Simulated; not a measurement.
## Run report: SiCl₃O, molecular dynamics

System: SiCl₃O, multiplicity 2, SMILES [O][Si](Cl)(Cl)Cl.
Method: UKS r2SCAN-d4/def2-SVP.

The geometry comes from this level: PBE0-D4/def2-TZVP. Figures and captions count atoms from 1; the log counts them from 0 in places.

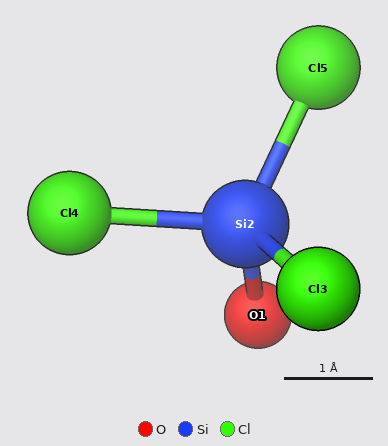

**Figure 1.** The input geometry (ball-and-stick view, seen at an oblique angle; atoms are numbered from 1 in the order of the input). Bond lengths as drawn: Cl–Si 2.02 Å and O–Si 1.65 Å.

Key numbers:

| quantity | value |
| --- | --- |
| outcome | finished |
| mean temperature over the second half | 187 K |
| trajectory | 20 steps, 20 fs |
| ensemble | nvt_nose_hoover |
| temperature in the input | 300 K |
| time step | 1 fs |
| potential energy (last step) | −47475.7257 eV |
| mean-field energy (last step) | −47475.6766 eV |
| dispersion energy (last step) | −0.0492 eV |
| ⟨S²⟩ (last step) | 0.754 |
| SCF solution under orbital rotations (last step) | stable |
| largest force (length of the vector) (last step) | 1.107 eV/Å |
| dipole moment (last step) | 1.07 D |
| hardware | 4 threads of INTEL XEON PLATINUM @ 2.30GHz, 23 GiB of memory available, shared host |
| wall time | 82 s (CPU time 5.2 min) |
| peak memory | 0.3 GiB |

So short a trajectory is not equilibrated. The temperature stays far from the 300 K of the thermostat over the second half: the run isn't equilibrated.

Input file:
```yaml
crystal:
  periodic: [false, false, false]
  atoms:
    - {symbol: O, position_ang: [0.815024, -1.070798, 1.039306]}
    - {symbol: Si, position_ang: [0.038573, -0.018808, 0.041033]}
    - {symbol: Cl, position_ang: [-1.536470, 0.855623, 0.950538]}
    - {symbol: Cl, position_ang: [-0.542828, -1.265509, -1.438680]}
    - {symbol: Cl, position_ang: [1.275601, 1.425893, -0.633599]}
basis:
  gaussian: {orbitals: def2-SVP}
magnetization: {spin_polarized: true, initial_magnetization: 1}
hamiltonian: {xc: {name: r2SCAN}, dispersion: d4}
md: {timestep: 1 fs, n_steps: 20, ensemble: nvt_nose_hoover, temperature: 300, initial_velocities: maxwell_boltzmann, seed: 887}
```

Run as:
```bash
dft run in.yaml --threads 4 --pin off --events-out ev --progress --plain --max-ram 10444MiB
```

What the program printed:
```
Functional definition: r2SCAN
  name "r2SCAN"
  cite "Furness, Kaplan, Ning, Perdew & Sun, J. Phys. Chem. Lett. 11, 8208 (2020) doi:10.1021/acs.jpclett.0c02405"
  cite "Furness, Kaplan, Ning, Perdew & Sun, J. Phys. Chem. Lett. 11, 9248 (2020) doi:10.1021/acs.jpclett.0c03077"
  parent r2scan
  parameter k0 = 0.174
  parameter k1 = 0.065
  parameter a1 = 4.9479
  exchange = r2scan_x(k0 = k0, k1 = k1, a1 = a1)
  correlation = r2scan_c
924 factors; their error is unknown
mean field evaluation 1: about -47462.9641 eV, gradient 4.8e1 eV
mean field evaluation 2: about -47254.0386 eV, gradient 1.4e2 eV
mean field evaluation 4: about -47475.3505 eV, gradient 9.2e0 eV
mean field evaluation 8: about -47475.7818 eV, gradient 3.0e-1 eV
mean field evaluation 16: about -47475.7108 eV, gradient 7.4e-4 eV
mean field evaluation 32: about -47475.5430 eV, gradient 4.3e0 eV
mean field -47475.71083133 eV, -1744.7001928586 hartree, gradient 5.4e-6 eV, S^2 0.754049; 3 other end points of the search recorded, 0 dependent functions left out
the calculation of the forces begins
reference -47475.71083735 eV, -1744.7001930799 hartree; 37, 36 occupied and 49, 50 virtual orbitals, 924 factors
md step     0: t =     0.00 fs  T =   300.0 K  F+E_penalty+E_count = -47475.76006614 eV  E_kin = 0.116334 eV  conserved = -47475.64373214 eV  (112 SCF iters)
these checks for a lower state are left out or cut short: starts, cluster_reference, orbital_swaps, neighbouring_geometries, increment
924 factors; their error is unknown
mean field -47475.70726142 eV, -1744.7000616671 hartree, gradient 2.7e-6 eV, S^2 0.754029; 0 other end points of the search recorded, 0 dependent functions left out
[... from here on the field's lines of each further geometry are left out, up to the last ...]
md step     1: t =     1.00 fs  T =   290.8 K  F+E_penalty+E_count = -47475.75650390 eV  E_kin = 0.112784 eV  conserved = -47475.64371949 eV  (57 SCF iters)
md step     2: t =     2.00 fs  T =   279.4 K  F+E_penalty+E_count = -47475.75205658 eV  E_kin = 0.108353 eV  conserved = -47475.64370405 eV  (59 SCF iters)
md step     3: t =     3.00 fs  T =   266.3 K  F+E_penalty+E_count = -47475.74696234 eV  E_kin = 0.103278 eV  conserved = -47475.64368707 eV  (59 SCF iters)
md step     4: t =     4.00 fs  T =   252.3 K  F+E_penalty+E_count = -47475.74148454 eV  E_kin = 0.097822 eV  conserved = -47475.64366975 eV  (61 SCF iters)
md step     5: t =     5.00 fs  T =   237.9 K  F+E_penalty+E_count = -47475.73589246 eV  E_kin = 0.092254 eV  conserved = -47475.64365320 eV  (56 SCF iters)
md step     6: t =     6.00 fs  T =   223.9 K  F+E_penalty+E_count = -47475.73044391 eV  E_kin = 0.086831 eV  conserved = -47475.64363834 eV  (56 SCF iters)
md step     7: t =     7.00 fs  T =   210.9 K  F+E_penalty+E_count = -47475.72537098 eV  E_kin = 0.081784 eV  conserved = -47475.64362578 eV  (56 SCF iters)
md step     8: t =     8.00 fs  T =   199.4 K  F+E_penalty+E_count = -47475.72087024 eV  E_kin = 0.077311 eV  conserved = -47475.64361590 eV  (103 SCF iters)
md step     9: t =     9.00 fs  T =   189.7 K  F+E_penalty+E_count = -47475.71709681 eV  E_kin = 0.073567 eV  conserved = -47475.64360882 eV  (63 SCF iters)
md step    10: t =    10.00 fs  T =   182.2 K  F+E_penalty+E_count = -47475.71416126 eV  E_kin = 0.070662 eV  conserved = -47475.64360458 eV  (105 SCF iters)
md step    11: t =    11.00 fs  T =   177.1 K  F+E_penalty+E_count = -47475.71212912 eV  E_kin = 0.068663 eV  conserved = -47475.64360304 eV  (111 SCF iters)
md step    12: t =    12.00 fs  T =   174.3 K  F+E_penalty+E_count = -47475.71102223 eV  E_kin = 0.067591 eV  conserved = -47475.64360421 eV  (111 SCF iters)
md step    13: t =    13.00 fs  T =   173.9 K  F+E_penalty+E_count = -47475.71082005 eV  E_kin = 0.067426 eV  conserved = -47475.64360782 eV  (64 SCF iters)
md step    14: t =    14.00 fs  T =   175.6 K  F+E_penalty+E_count = -47475.71146273 eV  E_kin = 0.068110 eV  conserved = -47475.64361373 eV  (99 SCF iters)
md step    15: t =    15.00 fs  T =   179.3 K  F+E_penalty+E_count = -47475.71285426 eV  E_kin = 0.069548 eV  conserved = -47475.64362167 eV  (109 SCF iters)
md step    16: t =    16.00 fs  T =   184.7 K  F+E_penalty+E_count = -47475.71486607 eV  E_kin = 0.071611 eV  conserved = -47475.64363119 eV  (127 SCF iters)
md step    17: t =    17.00 fs  T =   191.2 K  F+E_penalty+E_count = -47475.71734294 eV  E_kin = 0.074146 eV  conserved = -47475.64364200 eV  (125 SCF iters)
md step    18: t =    18.00 fs  T =   198.5 K  F+E_penalty+E_count = -47475.72010871 eV  E_kin = 0.076977 eV  conserved = -47475.64365363 eV  (103 SCF iters)
md step    19: t =    19.00 fs  T =   206.1 K  F+E_penalty+E_count = -47475.72297294 eV  E_kin = 0.079914 eV  conserved = -47475.64366566 eV  (103 SCF iters)
the calculation of the forces begins
reference -47475.67658908 eV, -1744.6989344792 hartree; 37, 36 occupied and 49, 50 virtual orbitals, 924 factors
924 factors; their error is unknown
mean field evaluation 416: about -47475.7361 eV, gradient 1.3e-1 eV
mean field -47475.67658304 eV, -1744.6989342574 hartree, gradient 3.5e-6 eV, S^2 0.753984; 4 other end points of the search recorded, 0 dependent functions left out
the calculation of the forces begins
reference -47475.67658908 eV, -1744.6989344792 hartree; 37, 36 occupied and 49, 50 virtual orbitals, 924 factors
md step    20: t =    20.00 fs  T =   213.4 K  F+E_penalty+E_count = -47475.72573794 eV  E_kin = 0.082761 eV  conserved = -47475.64367748 eV  (111 SCF iters)
```

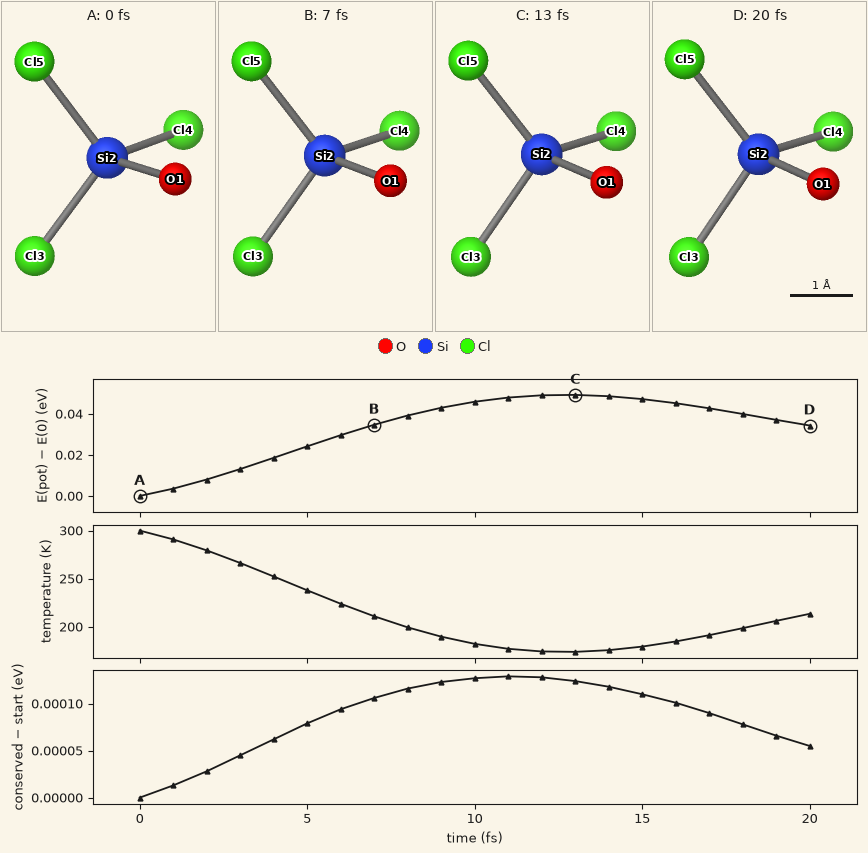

**Figure 2.** Frames of the molecular dynamics (ball-and-stick, seen at a tilt) above the curves, on which the letters mark them. The trajectory kept here has 21 frames over 20 fs. The temperature starts at 300 K, ranges from 174 to 300 K and averages 187 K over the second half. The potential energy ends 0.034 eV above its first value. The conserved quantity stays within 0.00013 eV. After an unweighted best fit of the last frame on the first, the root-mean-square displacement is 0.06 Å.

```
Total energy: -47475.72574397 eV, -1744.7007408882 hartree
Atom 0 at     0.778623    -1.030314     1.129429 Å, force     0.016334     0.111841    -0.214727 eV/Å
Atom 1 at     0.081790    -0.011621     0.004754 Å, force    -0.504359    -0.292712     0.941057 eV/Å
Atom 2 at    -1.546191     0.802458     0.951320 Å, force     0.169592     0.139888    -0.025186 eV/Å
Atom 3 at    -0.587333    -1.255599    -1.439403 Å, force     0.110622    -0.203193    -0.450252 eV/Å
Atom 4 at     1.312017     1.445183    -0.645590 Å, force     0.207812     0.244176    -0.250891 eV/Å
Dipole moment:    -0.024975     0.118536    -0.187035 e Å
```

Trajectory as extended XYZ (Å, eV, eV/Å), 18 of the 21 frames kept, from step=0 to step=20:
```
5
Properties=species:S:1:pos:R:3:forces:R:3 step=0 time_fs=0.0 energy=-47475.76007 temperature=300.0
O     0.8150   -1.0708    1.0393    0.2057  -0.3326   0.2459
Si    0.0386   -0.0188    0.0410    0.0409   0.1057   0.1111
Cl   -1.5365    0.8556    0.9505   -0.3812   0.1995   0.1836
Cl   -0.5428   -1.2655   -1.4387   -0.1379  -0.3050  -0.3550
Cl    1.2756    1.4259   -0.6336    0.2726   0.3324  -0.1855
5
Properties=species:S:1:pos:R:3:forces:R:3 step=1 time_fs=1.0 energy=-47475.75650 temperature=290.8
O     0.8116   -1.0667    1.0425    0.2487  -0.3794   0.2756
Si    0.0426   -0.0190    0.0369   -0.0995   0.1626   0.2077
Cl   -1.5368    0.8527    0.9506   -0.3241   0.1832   0.1489
Cl   -0.5447   -1.2638   -1.4371   -0.1435  -0.3487  -0.4149
Cl    1.2762    1.4254   -0.6333    0.3183   0.3823  -0.2173
5
Properties=species:S:1:pos:R:3:forces:R:3 step=2 time_fs=2.0 energy=-47475.75206 temperature=279.4
O     0.8083   -1.0628    1.0459    0.2848  -0.4172   0.2990
Si    0.0466   -0.0191    0.0328   -0.2323   0.2089   0.3056
Cl   -1.5373    0.8497    0.9506   -0.2666   0.1670   0.1149
Cl   -0.5467   -1.2622   -1.4357   -0.1481  -0.3893  -0.4714
Cl    1.2769    1.4251   -0.6331    0.3622   0.4306  -0.2481
5
Properties=species:S:1:pos:R:3:forces:R:3 step=4 time_fs=4.0 energy=-47475.74148 temperature=252.3
O     0.8022   -1.0558    1.0531    0.3331  -0.4624   0.3228
Si    0.0543   -0.0191    0.0251   -0.4666   0.2648   0.5025
Cl   -1.5384    0.8440    0.9508   -0.1548   0.1369   0.0512
Cl   -0.5507   -1.2594   -1.4333   -0.1534  -0.4584  -0.5716
Cl    1.2786    1.4248   -0.6329    0.4416   0.5190  -0.3049
5
Properties=species:S:1:pos:R:3:forces:R:3 step=5 time_fs=5.0 energy=-47475.73589 temperature=237.9
O     0.7995   -1.0527    1.0571    0.3449  -0.4687   0.3218
Si    0.0580   -0.0189    0.0214   -0.5648   0.2732   0.5995
Cl   -1.5390    0.8412    0.9510   -0.1022   0.1238   0.0226
Cl   -0.5527   -1.2581   -1.4323   -0.1535  -0.4856  -0.6139
Cl    1.2797    1.4248   -0.6329    0.4756   0.5574  -0.3301
5
Properties=species:S:1:pos:R:3:forces:R:3 step=6 time_fs=6.0 energy=-47475.73044 temperature=223.9
O     0.7970   -1.0499    1.0612    0.3486  -0.4641   0.3121
Si    0.0614   -0.0187    0.0180   -0.6492   0.2686   0.6941
Cl   -1.5396    0.8385    0.9511   -0.0527   0.1121  -0.0034
Cl   -0.5548   -1.2570   -1.4314   -0.1517  -0.5074  -0.6502
Cl    1.2808    1.4250   -0.6330    0.5049   0.5907  -0.3526
5
Properties=species:S:1:pos:R:3:forces:R:3 step=7 time_fs=7.0 energy=-47475.72537 temperature=210.9
O     0.7947   -1.0473    1.0655    0.3447  -0.4490   0.2937
Si    0.0646   -0.0184    0.0148   -0.7190   0.2518   0.7848
Cl   -1.5403    0.8358    0.9512   -0.0068   0.1023  -0.0265
Cl   -0.5570   -1.2560   -1.4308   -0.1477  -0.5232  -0.6800
Cl    1.2821    1.4254   -0.6333    0.5288   0.6181  -0.3720
5
Properties=species:S:1:pos:R:3:forces:R:3 step=8 time_fs=8.0 energy=-47475.72087 temperature=199.4
O     0.7925   -1.0451    1.0700    0.3338  -0.4244   0.2675
Si    0.0676   -0.0180    0.0119   -0.7742   0.2242   0.8699
Cl   -1.5410    0.8331    0.9514    0.0352   0.0942  -0.0464
Cl   -0.5592   -1.2552   -1.4303   -0.1415  -0.5328  -0.7030
Cl    1.2836    1.4259   -0.6336    0.5467   0.6388  -0.3880
5
Properties=species:S:1:pos:R:3:forces:R:3 step=9 time_fs=9.0 energy=-47475.71710 temperature=189.7
O     0.7906   -1.0431    1.0747    0.3168  -0.3914   0.2342
Si    0.0703   -0.0175    0.0092   -0.8149   0.1872   0.9477
Cl   -1.5416    0.8304    0.9515    0.0728   0.0880  -0.0629
Cl   -0.5614   -1.2545   -1.4300   -0.1328  -0.5360  -0.7189
Cl    1.2852    1.4266   -0.6340    0.5581   0.6521  -0.4001
5
Properties=species:S:1:pos:R:3:forces:R:3 step=11 time_fs=11.0 energy=-47475.71213 temperature=177.1
O     0.7874   -1.0397    1.0844    0.2685  -0.3057   0.1518
Si    0.0749   -0.0164    0.0050   -0.8544   0.0935   1.0746
Cl   -1.5429    0.8251    0.9517    0.1342   0.0813  -0.0856
Cl   -0.5660   -1.2536   -1.4300   -0.1077  -0.5229  -0.7288
Cl    1.2888    1.4285   -0.6351    0.5593   0.6539  -0.4121
5
Properties=species:S:1:pos:R:3:forces:R:3 step=12 time_fs=12.0 energy=-47475.71102 temperature=174.3
O     0.7860   -1.0384    1.0894    0.2395  -0.2562   0.1056
Si    0.0768   -0.0157    0.0034   -0.8545   0.0408   1.1204
Cl   -1.5434    0.8225    0.9517    0.1578   0.0807  -0.0917
Cl   -0.5683   -1.2533   -1.4303   -0.0914  -0.5069  -0.7228
Cl    1.2909    1.4298   -0.6359    0.5486   0.6416  -0.4115
5
Properties=species:S:1:pos:R:3:forces:R:3 step=13 time_fs=13.0 energy=-47475.71082 temperature=173.9
O     0.7848   -1.0371    1.0944    0.2087  -0.2044   0.0578
Si    0.0783   -0.0151    0.0022   -0.8426  -0.0130   1.1525
Cl   -1.5440    0.8199    0.9518    0.1764   0.0820  -0.0944
Cl   -0.5706   -1.2532   -1.4309   -0.0727  -0.4849  -0.7096
Cl    1.2931    1.4312   -0.6367    0.5301   0.6203  -0.4063
5
Properties=species:S:1:pos:R:3:forces:R:3 step=14 time_fs=14.0 energy=-47475.71146 temperature=175.6
O     0.7837   -1.0360    1.0995    0.1772  -0.1519   0.0100
Si    0.0796   -0.0144    0.0013   -0.8197  -0.0659   1.1698
Cl   -1.5444    0.8173    0.9518    0.1901   0.0852  -0.0937
Cl   -0.5730   -1.2532   -1.4316   -0.0516  -0.4573  -0.6896
Cl    1.2954    1.4328   -0.6377    0.5040   0.5899  -0.3965
5
Properties=species:S:1:pos:R:3:forces:R:3 step=15 time_fs=15.0 energy=-47475.71285 temperature=179.3
O     0.7827   -1.0350    1.1047    0.1460  -0.1000  -0.0367
Si    0.0806   -0.0138    0.0009   -0.7866  -0.1163   1.1716
Cl   -1.5449    0.8148    0.9517    0.1986   0.0902  -0.0897
Cl   -0.5754   -1.2534   -1.4324   -0.0284  -0.4245  -0.6631
Cl    1.2979    1.4345   -0.6388    0.4704   0.5507  -0.3822
5
Properties=species:S:1:pos:R:3:forces:R:3 step=16 time_fs=16.0 energy=-47475.71487 temperature=184.7
O     0.7817   -1.0341    1.1097    0.1159  -0.0502  -0.0810
Si    0.0813   -0.0132    0.0009   -0.7444  -0.1628   1.1574
Cl   -1.5452    0.8123    0.9517    0.2022   0.0970  -0.0827
Cl   -0.5778   -1.2536   -1.4335   -0.0034  -0.3872  -0.6303
Cl    1.3005    1.4364   -0.6399    0.4298   0.5032  -0.3634
5
Properties=species:S:1:pos:R:3:forces:R:3 step=18 time_fs=18.0 energy=-47475.72011 temperature=198.5
O     0.7801   -1.0322    1.1198    0.0611   0.0397  -0.1581
Si    0.0820   -0.0123    0.0021   -0.6366  -0.2402   1.0804
Cl   -1.5458    0.8073    0.9515    0.1948   0.1156  -0.0595
Cl   -0.5826   -1.2545   -1.4362    0.0515  -0.3009  -0.5488
Cl    1.3061    1.4406   -0.6426    0.3292   0.3857  -0.3140
5
Properties=species:S:1:pos:R:3:forces:R:3 step=19 time_fs=19.0 energy=-47475.72297 temperature=206.1
O     0.7794   -1.0313    1.1247    0.0373   0.0782  -0.1893
Si    0.0820   -0.0119    0.0033   -0.5730  -0.2697   1.0182
Cl   -1.5460    0.8049    0.9514    0.1843   0.1271  -0.0436
Cl   -0.5850   -1.2550   -1.4377    0.0807  -0.2531  -0.5013
Cl    1.3090    1.4428   -0.6441    0.2707   0.3175  -0.2839
5
Properties=species:S:1:pos:R:3:forces:R:3 step=20 time_fs=20.0 energy=-47475.72574 temperature=213.4
O     0.7786   -1.0303    1.1294    0.0163   0.1118  -0.2147
Si    0.0818   -0.0116    0.0048   -0.5044  -0.2927   0.9411
Cl   -1.5462    0.8025    0.9513    0.1696   0.1399  -0.0252
Cl   -0.5873   -1.2556   -1.4394    0.1106  -0.2032  -0.4503
Cl    1.3120    1.4452   -0.6456    0.2078   0.2442  -0.2509
```

Hardware: 4 threads of Intel Xeon Platinum 8581C. The machine was shared with other jobs. The program was a development build.
